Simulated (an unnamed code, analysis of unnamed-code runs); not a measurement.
## Charge state 0 of V_S (site 2) in SrAl2S4 (Cccm)

How does the lattice of SrAl2S4 (Cccm) respond to V_S (site 2) at charge 0, and which states lie at the filling edge? The model is a cell of 56 host atoms with 1 S taken out.

Main program and level: unnamed code; plane-wave PAW DFT, LDA; relaxation and single points of a defect supercell.

### 1. Starting point

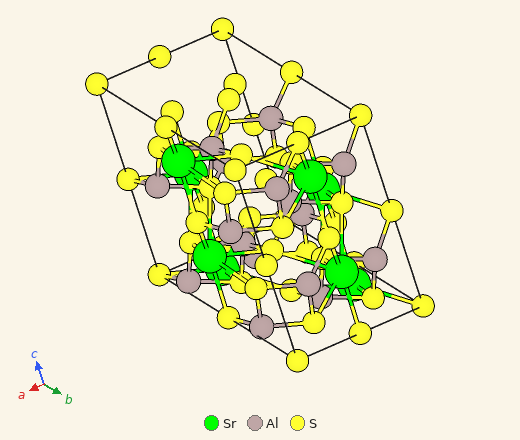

Start, viewed slightly off an axis; strontium green, aluminium light grey, sulfur yellow. Bonds to atoms that aren't drawn are left out. Some periodic images of atoms are drawn too.

The cell holds 55 atoms: 8 Sr, 16 Al and 31 S. Its edges and angles: a = 14.481 Å, b = 11.830 Å, c = 11.780 Å, α = 75.7°, β = 52.3°, γ = 52.0°. It derives from SrAl2S4 (space group Cccm). Nearest the centre at fractional (0.417, 0.417, 0.833): Al14 at 2.25 Å, Al12 at 2.25 Å, Sr8 at 3.07 Å, Sr6 at 3.07 Å, S49 at 3.40 Å, S52 at 3.40 Å, S48 at 3.42 Å, S28 at 3.72 Å.

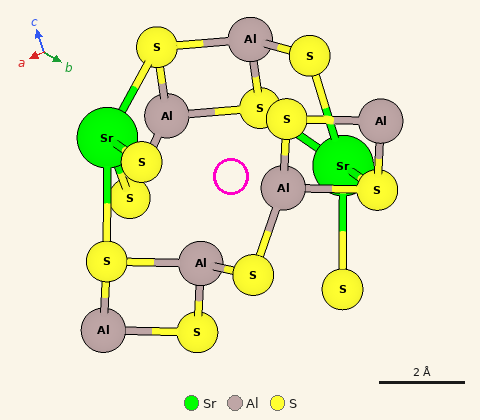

The atoms within 5 Å of the centre. A ring marks the centre wherever it is empty.

Known beforehand: the electronic dielectric constant, (5.15, 4.65, 4.64), and the static one, (9.32, 8.46, 7.92), from a response run on this crystal (DFPT, PBEsol) at that run's own cell.

The cell's shortest repeat is 11.7 Å.

### 2. Geometry, LDA

Random displacements of about 0.08 Å break the site symmetry at the start, so that the relaxation can reach a distorted minimum if there is one. Forces are taken at the zone centre alone.

Contents of q0.relax_smeared/input.yaml:

```yaml
crystal:
  lattice:
    - [0.0, 10.21102076, 10.2684208]
    - [5.87365829, 0.0, 10.2684208]
    - [5.87365829, 10.21102076, 0.0]
  atoms:
    - { symbol: Sr, position: [0.375, 0.875, 0.125] }
    - { symbol: Sr, position: [0.375, 0.875, 0.625] }
    - { symbol: Sr, position: [0.875, 0.375, 0.125] }
    - { symbol: Sr, position: [0.875, 0.375, 0.625] }
    - { symbol: Sr, position: [0.125, 0.625, 0.375] }
    - { symbol: Sr, position: [0.125, 0.625, 0.875] }
    - { symbol: Sr, position: [0.625, 0.125, 0.375] }
    - { symbol: Sr, position: [0.625, 0.125, 0.875] }
    - { symbol: Al, position: [0.11832645, 0.88167355, 0.11964628] }
    - { symbol: Al, position: [0.11832645, 0.88167355, 0.61964628] }
    - { symbol: Al, position: [0.61832645, 0.38167355, 0.11964628] }
    - { symbol: Al, position: [0.61832645, 0.38167355, 0.61964628] }
    - { symbol: Al, position: [0.38167355, 0.61832645, 0.38035372] }
    - { symbol: Al, position: [0.38167355, 0.61832645, 0.88035372] }
    - { symbol: Al, position: [0.88167355, 0.11832645, 0.38035372] }
    - { symbol: Al, position: [0.88167355, 0.11832645, 0.88035372] }
    - { symbol: Al, position: [0.36964628, 0.13035372, 0.36832645] }
    - { symbol: Al, position: [0.36964628, 0.13035372, 0.86832645] }
    - { symbol: Al, position: [0.86964628, 0.63035372, 0.36832645] }
    - { symbol: Al, position: [0.86964628, 0.63035372, 0.86832645] }
    - { symbol: Al, position: [0.13035372, 0.36964628, 0.13167355] }
    - { symbol: Al, position: [0.13035372, 0.36964628, 0.63167355] }
    - { symbol: Al, position: [0.63035372, 0.86964628, 0.13167355] }
    - { symbol: Al, position: [0.63035372, 0.86964628, 0.63167355] }
    - { symbol: S, position: [0.32436293, 0.67563707, 0.09183221] }
    - { symbol: S, position: [0.32436293, 0.67563707, 0.59183221] }
    - { symbol: S, position: [0.82436293, 0.17563707, 0.09183221] }
    - { symbol: S, position: [0.82436293, 0.17563707, 0.59183221] }
    - { symbol: S, position: [0.17563707, 0.82436293, 0.40816779] }
    - { symbol: S, position: [0.17563707, 0.82436293, 0.90816779] }
    - { symbol: S, position: [0.67563707, 0.32436293, 0.40816779] }
    - { symbol: S, position: [0.67563707, 0.32436293, 0.90816779] }
    - { symbol: S, position: [0.34183221, 0.15816779, 0.07436293] }
    - { symbol: S, position: [0.34183221, 0.15816779, 0.57436293] }
    - { symbol: S, position: [0.84183221, 0.65816779, 0.07436293] }
    - { symbol: S, position: [0.84183221, 0.65816779, 0.57436293] }
    - { symbol: S, position: [0.15816779, 0.34183221, 0.42563707] }
    - { symbol: S, position: [0.15816779, 0.34183221, 0.92563707] }
    - { symbol: S, position: [0.65816779, 0.84183221, 0.42563707] }
    - { symbol: S, position: [0.65816779, 0.84183221, 0.92563707] }
    - { symbol: S, position: [0.4166981, 0.9166981, 0.3333019] }
    - { symbol: S, position: [0.4166981, 0.9166981, 0.8333019] }
    - { symbol: S, position: [0.9166981, 0.4166981, 0.3333019] }
    - { symbol: S, position: [0.9166981, 0.4166981, 0.8333019] }
    - { symbol: S, position: [0.0833019, 0.0833019, 0.1666981] }
    - { symbol: S, position: [0.0833019, 0.0833019, 0.6666981] }
    - { symbol: S, position: [0.5833019, 0.5833019, 0.1666981] }
    - { symbol: S, position: [0.5833019, 0.5833019, 0.6666981] }
    - { symbol: S, position: [0.0833019, 0.5833019, 0.1666981] }
    - { symbol: S, position: [0.0833019, 0.5833019, 0.6666981] }
    - { symbol: S, position: [0.5833019, 0.0833019, 0.1666981] }
    - { symbol: S, position: [0.5833019, 0.0833019, 0.6666981] }
    - { symbol: S, position: [0.4166981, 0.4166981, 0.3333019] }
    - { symbol: S, position: [0.4166981, 0.4166981, 0.8333019] }
    - { symbol: S, position: [0.9166981, 0.9166981, 0.3333019] }
    - { symbol: S, position: [0.9166981, 0.9166981, 0.8333019] }
  supercell: [1, 1, 1]
  defects: [{ vacancy: 53 }]
basis:
  ecutwfc: 420
  xc_grid: 2
hamiltonian:
  xc: lda
kpoints:
  mp_grid: { grid: [1, 1, 1] }
scf:
  occupations: { method: fermi_dirac, width: 0.01 }
  max_iter: 80
output:
  forces: true
  charged_corrections: { epsilon: [5.15, 4.65, 4.64], static_epsilon: [9.32, 8.46, 7.92] }
relax:
  f_tol: 0.01
  max_steps: 80
  random_displacement: { amplitude: 0.08, seed: 8 }
checkpoint:
  write: "../q0.relax_smeared.run"
  compress: false
  write_wavefunctions: true
  write_every: 100000
```

Started as:

```bash
> dft run input.yaml --threads 4 --pin off --max-ram 7536MiB --backend cpu --events-out ev --progress --plain --runs-dir out
```

Numbers of over 12 decimals in the logs are rounded to 6 here.

What it wrote:

```text
[... repeated set-up lines and file paths are left out, and long positions are rounded to six places ...]
Engine: dft, x86_64-unknown-linux-gnu
Pseudopotentials: kind: paw
Pseudopotential: Sr, paw, valence charge 10, recommended cutoff 420 eV (normal), Sr.paw
Pseudopotential: Al, paw, valence charge 3, recommended cutoff 420 eV (normal), Al.paw
Pseudopotential: S, paw, valence charge 6, recommended cutoff 420 eV (normal), S.paw
Functional definition: SPW92
  exchange = slater_x
  correlation = pw_c
Crystal: 55 atoms, lattice volume = 1231.719 Å³
Basis set: ecut = 420 eV, 24079 PW (Γ), exchange–correlation on 200×160×160 points (8 copies of the dense FFT grid, shifted against one another)
Bands: 212, of which v1, the nominal top of the filled ones, is band 157 counted from 1 (156 counted from 0)
Symmetry: 1 space group operations
k-points: 1
Non-local potential: Sr, projectors of the file, l = 0: 3, l = 1: 2, l = 2: 2
Non-local potential: Al, projectors of the file, l = 0: 2, l = 1: 2, l = 2: 1
Non-local potential: S, projectors of the file, l = 0: 2, l = 1: 2, l = 2: 2
PAW form: soft (Blöchl's): semilocal exchange-correlation on the pseudo side does not see the compensation charge
PAW frozen core: Sr, regenerated for the run's functional, and the local potential with it (the file was generated under x = pbe(κ = 0.804, μ = 0.219515), c = pbe(β = 0.066725))
PAW frozen core: Al, regenerated for the run's functional, and the local potential with it (the file was generated under x = pbe(κ = 0.804, μ = 0.219515), c = pbe(β = 0.066725))
PAW frozen core: S, regenerated for the run's functional, and the local potential with it (the file was generated under x = pbe(κ = 0.804, μ = 0.219515), c = pbe(β = 0.066725))
PAW one-centre angular grid: Sr, 110 points (default); XC on 64 Gauss nodes
PAW one-centre angular grid: Al, 110 points (default); XC on 64 Gauss nodes
PAW one-centre angular grid: S, 110 points (default); XC on 64 Gauss nodes
Initial density: superposition of atomic densities (neutral atoms: chi_scale 0, normalization atom), corrected by the library's trained network
Initial wavefunctions: pseudopotential atomic-orbital guess
Functional: x = slater, c = lda
SCF iter   1: F=—  HF=-62794.526798 eV  |F-HF|=—  |Δ(HF+E_count)|=         —  Δρ=5.23e-3  dr2=3.99e-1  ethr=1.77e-3  ⟨swp⟩=8.0  Hψ=1113  notcnv=0  defer=33
preconditioner: auto → Resta (q_TF=auto, 2.173 Å⁻¹)  ε∞=3.6  [insulator: Δε(μ)=1.992 eV  Ē_g=11.302 eV  σ=0.010 eV  W_gap=1.00  n_scr=192 (ndim 8)  ℏωp=18.3 eV  f_vac=0.034  D(μ)=0.00/eV (n_scr^D=0)  ε∞_Penn≈3.6]
SCF iter   2: F=—  HF=-62794.428914 eV  |F-HF|=—  |Δ(HF+E_count)|=   9.79e-2  Δρ=2.65e-3  dr2=8.43e-2  ethr=1.27e-4  ⟨swp⟩=4.0  Hψ=398  notcnv=0  defer=51
SCF iter   3: F=—  HF=-62794.404185 eV  |F-HF|=—  |Δ(HF+E_count)|=   2.47e-2  Δρ=5.40e-4  dr2=4.56e-3  ethr=2.68e-5  ⟨swp⟩=3.0  Hψ=231  notcnv=0  defer=51
SCF iter   4: F=—  HF=-62794.403298 eV  |F-HF|=—  |Δ(HF+E_count)|=   8.87e-4  Δρ=1.10e-4  dr2=2.72e-4  ethr=1.45e-6  ⟨swp⟩=2.0  Hψ=248  notcnv=0  defer=51
SCF iter   5: F=—  HF=-62794.404480 eV  |F-HF|=—  |Δ(HF+E_count)|=   1.18e-3  Δρ=4.21e-5  dr2=4.68e-5  ethr=8.66e-8  ⟨swp⟩=2.0  Hψ=322  notcnv=0  defer=51
SCF iter   6: F=—  HF=-62794.404483 eV  |F-HF|=—  |Δ(HF+E_count)|=   3.37e-6  Δρ=1.24e-5  dr2=4.16e-6  ethr=1.49e-8  ⟨swp⟩=2.0  Hψ=309  notcnv=0  defer=51
SCF iter   7: F=-62794.404484 eV  HF=-62794.404484 eV  |F-HF|=2.48e-7  |Δ(HF+E_count)|=   1.16e-6  Δρ=4.43e-6  dr2=6.10e-7  ethr=7.96e-10  ⟨swp⟩=4.0  Hψ=679  notcnv=0
SCF 1 converged in 7 iterations: F = -62794.404484 eV  dr2 = 6.10e-7
  greatest PAW one-centre occupation: 0.986 electrons in one spin orbital (limit 2), on the Sr atom at site 5 (counted from 0), in its partial waves of l = 0
relax step   1: F+E_penalty+E_count = -62794.40448390 eV  Δ(F+E_penalty+E_count) = +0.000e0 eV  max|allowed force component| = 1.916e0 eV/Å  Δτ_max = 0.0000 Å  (7 SCF iters, dr2 threshold 2.50e-6 eV, accepted)
[... the SCF cycles and remarks between the steps are left out from here to the last step ...]
relax step   2: F+E_penalty+E_count = -62796.12001642 eV  Δ(F+E_penalty+E_count) = -1.716e0 eV  max|allowed force component| = 1.005e0 eV/Å  Δτ_max = 0.1948 Å  (5 SCF iters, dr2 threshold 1.00e-4 eV, accepted)
relax step   3: F+E_penalty+E_count = -62796.41334163 eV  Δ(F+E_penalty+E_count) = -2.933e-1 eV  max|allowed force component| = 1.643e-1 eV/Å  Δτ_max = 0.1087 Å  (5 SCF iters, dr2 threshold 6.32e-5 eV, accepted)
relax step   4: F+E_penalty+E_count = -62796.45296787 eV  Δ(F+E_penalty+E_count) = -3.963e-2 eV  max|allowed force component| = 6.393e-2 eV/Å  Δτ_max = 0.0655 Å  (6 SCF iters, dr2 threshold 1.69e-6 eV, accepted)
relax step   5: F+E_penalty+E_count = -62796.45646902 eV  Δ(F+E_penalty+E_count) = -3.501e-3 eV  max|allowed force component| = 2.589e-2 eV/Å  Δτ_max = 0.0192 Å  (5 SCF iters, dr2 threshold 2.55e-7 eV, accepted)
relax step   6: F+E_penalty+E_count = -62796.45664511 eV  Δ(F+E_penalty+E_count) = -1.761e-4 eV  max|allowed force component| = 3.660e-3 eV/Å  Δτ_max = 0.0048 Å  (5 SCF iters, dr2 threshold 1.01e-7 eV, accepted)
iter 1 solved again at ethr=4.69e-12 eV; its pass at ethr=3.10e-3 eV (dr2=1.47e-8 eV) is discarded
SCF iter   1: F=—  HF=-62796.456645 eV  |F-HF|=—  |Δ(HF+E_count)|=         —  Δρ=8.16e-7  dr2=1.45e-8  ethr=4.69e-12  ⟨swp⟩=1.0  Hψ=589  notcnv=0  defer=51
SCF iter   2: F=-62796.456645 eV  HF=-62796.456645 eV  |F-HF|=6.26e-10  |Δ(HF+E_count)|=  2.18e-11  Δρ=4.56e-7  dr2=4.38e-9  ethr=4.63e-12  ⟨swp⟩=3.0  Hψ=522  notcnv=0
SCF 7 converged in 2 iterations: F = -62796.456645 eV  dr2 = 4.38e-9
relax step   7: F+E_penalty+E_count = -62796.45664512 eV  Δ(F+E_penalty+E_count) = -3.769e-9 eV  max|allowed force component| = 3.654e-3 eV/Å  Δτ_max = 0.0000 Å  (2 SCF iters, accepted)
NSCF: frozen V_eff on 1 k-points
the band table was solved once a step of the walk had ended and its energy, with any forces and stress, was formed, with the checks that follow a solve (1037 applications of the Hamiltonian). They found nothing against the state; [...]
SCF converged after 2 iterations
Free energy (F): -62796.456645 eV
Harris-Foulkes:  -62796.456645 eV  (|F-HF|=6.26e-10)
Internal energy: -62796.456645 eV  (E = F + TS)
E sigma→0 (E₀):  -62796.456645 eV
Fermi energy:    6.757347 eV
--- Per-component energies (eV) ---
  E_band       = -960.285824
  E_kinetic    = 5710.236359
  E_local      = -10270.286243  (includes V_loc(G=0)·N_el)
  E_nonlocal   = 2731.671784
  E_hartree    = 2986.175169
  E_xc         = -5014.952712
  E_vxc        = -4520.653415  (∫ρ·V_xc dr)
  E_paw        = -45505.024104  (= ΣΔE_a)
  E_vpaw       = -583.605201  (= ΣTr[D̂ρ^β])
  E_aug_tail   = -0.000031  (compensation charges beyond the density's cutoff)
  E_ewald      = -13442.270539
  E_core_change = 7.993671  (= ΣΔE_core)
  E_smearing   = -0.000000  (= −TS)
  E_closure    = -0.000000  (closes the sum)
  Σ components = -62796.456645   (vs F -62796.456645, Δ=0.00e0)
--- Forces (eV/Å), atoms counted from 1 ---
  atom   1  Sr    -0.00026184     0.00002789    -0.00155849
  atom   2  Sr    -0.00049597     0.00123243    -0.00093705
  [... 3 atoms left out ...]
  atom   6  Sr    -0.00076508     0.00248394     0.00032588
  [... 1 atom left out ...]
  atom   8  Sr     0.00145614    -0.00365365    -0.00015298
  [... 3 atoms left out ...]
  atom  12  Al    -0.00193460     0.00232813    -0.00168672
  [... 1 atom left out ...]
  atom  14  Al     0.00205034    -0.00172149    -0.00155018
  [... 6 atoms left out ...]
  atom  21  Al     0.00029606    -0.00012914     0.00080173
  [... 6 atoms left out ...]
  atom  28  S      0.00005072    -0.00164799     0.00050395
  [... 1 atom left out ...]
  atom  30  S      0.00015025     0.00138374     0.00035615
  [... 17 atoms left out ...]
  atom  48  S      0.00012027    -0.00049640     0.00315605
  atom  49  S      0.00025823    -0.00045029    -0.00041155
  [... 2 atoms left out ...]
  atom  52  S     -0.00000469     0.00005984    -0.00067438
  [... 3 atoms left out ...]
  max |Σ_I F_I| component: 4.06e-6 eV/Å
--- Band table (eV) ---
  k-point 0: bands = ["-28.9673", "-28.9669", "-28.8892", "-28.8890", [... 204 left out ...] "10.6696", "10.6761", "10.7009", "10.7234"]
--- Relaxed structure (7 steps of the walk, 7 accepted, 0 SCFs on fresh bases) ---
  F+E_penalty+E_count = -62796.45664512 eV   max|allowed force component| = 3.654e-3 eV/Å
  atoms:
    - { symbol: Sr, position: [0.376038, 0.872712, 0.123323] }
    - { symbol: Sr, position: [0.378013, 0.871234, 0.625534] }
    [... 3 atoms left out ...]
    - { symbol: Sr, position: [0.119190, 0.630771, 0.877986] }
    [... 1 atom left out ...]
    - { symbol: Sr, position: [0.632824, 0.117120, 0.871674] }
    [... 3 atoms left out ...]
    - { symbol: Al, position: [0.601452, 0.391500, 0.637294] }
    [... 1 atom left out ...]
    - { symbol: Al, position: [0.393450, 0.599508, 0.869360] }
    [... 6 atoms left out ...]
    - { symbol: Al, position: [0.132634, 0.369624, 0.130095] }
    [... 6 atoms left out ...]
    - { symbol: S, position: [0.816685, 0.180326, 0.597602] }
    [... 1 atom left out ...]
    - { symbol: S, position: [0.182280, 0.814756, 0.905022] }
    [... 17 atoms left out ...]
    - { symbol: S, position: [0.589396, 0.587414, 0.661409] }
    - { symbol: S, position: [0.086631, 0.582973, 0.163796] }
    [... 2 atoms left out ...]
    - { symbol: S, position: [0.584986, 0.084611, 0.666233] }
    [... 3 atoms left out ...]
```

It took 17 s on 4 threads of Intel Xeon 6975P-C (Granite Rapids), shared host; peak memory 1.2 GiB.

Relaxation path:

| step | energy less that of the first step (eV) | largest force component (eV/Å) |
| --- | --- | --- |
| 1 | 0.0000 | 1.9158 |
| 2 | -1.7155 | 1.0054 |
| 3 | -2.0089 | 0.1643 |
| 4 | -2.0485 | 0.0639 |
| 5 | -2.0520 | 0.0259 |
| 6 | -2.0522 | 0.0037 |
| 7 | -2.0522 | 0.0037 |

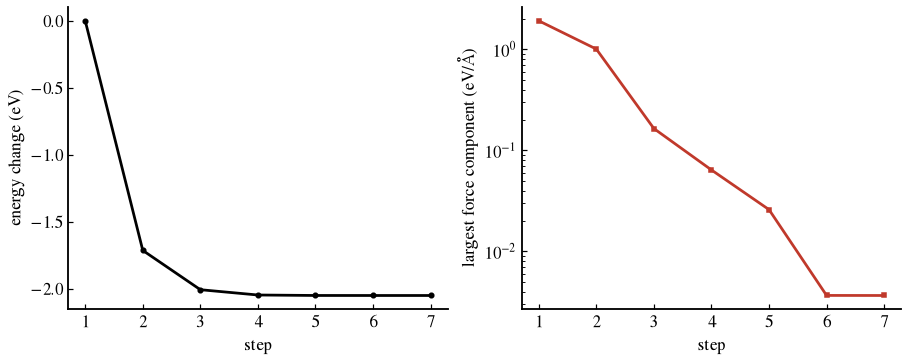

Energy and largest force along the relaxation.

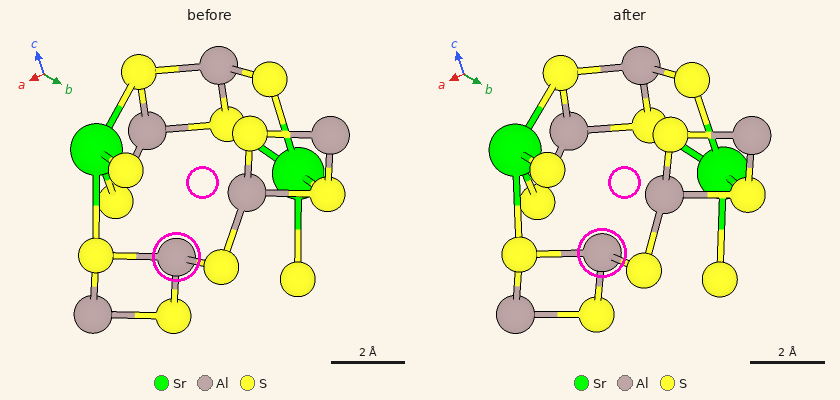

Before and after: the atoms that start within 5 Å of the centre. Al12, which moves most, is ringed if it is among them. A ring with no atom in it marks the empty centre.

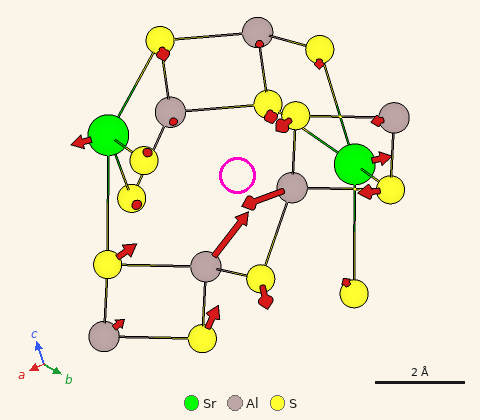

Displacements in the relaxation from the typed sites near the centre, exaggerated, the mean shift taken out; the longest in the cell stands for 0.18 Å. A ring marks the centre wherever it is empty.

The atoms that moved most (Å, from the sites as typed, ahead of the random displacement, the mean shift of all atoms taken out):

| atom | dx | dy | dz | length |
| --- | --- | --- | --- | --- |
| Al12 | 0.168 | 0.000 | -0.070 | 0.182 |
| Al14 | -0.168 | 0.000 | -0.070 | 0.182 |
| S48 | 0.000 | 0.000 | 0.107 | 0.107 |
| S25 | -0.077 | -0.023 | -0.030 | 0.086 |
| S31 | 0.077 | 0.023 | -0.030 | 0.086 |
| S28 | 0.068 | -0.028 | -0.028 | 0.079 |
| S30 | -0.068 | 0.027 | -0.028 | 0.078 |
| Sr8 | -0.059 | 0.038 | 0.002 | 0.070 |

The largest force component ends at 0.0037 eV/Å, within the tolerance of 0.01 eV/Å. The energy fell by 2.05 eV, counted from the randomly displaced start.

The atoms nearest to the centre after the run:

| atom | distance (Å) |
| --- | --- |
| Al14 | 2.087 |
| Al12 | 2.094 |
| Sr6 | 3.116 |
| Sr8 | 3.137 |
| S49 | 3.368 |
| S52 | 3.380 |
| S48 | 3.526 |
| S30 | 3.633 |
| S28 | 3.650 |

(Continued in part 2 of 2.)

[Logs are printed without paths, hosts, clocks, repeated set-up lines and the standing remarks that a program may print on its own settings, such as how far it seeks lower states.]

[Hosts, paths, dates, database ids (printed as entryN), source tags and the programs' standing remarks are cut or masked in the printed files.]

[A defect's name tells the site on which it was built; relaxed atoms can leave that site.]

[For some hosts the program warned that the k-mesh of the response run may be too coarse for force constants and the static dielectric constant; such warnings are not shown here.]
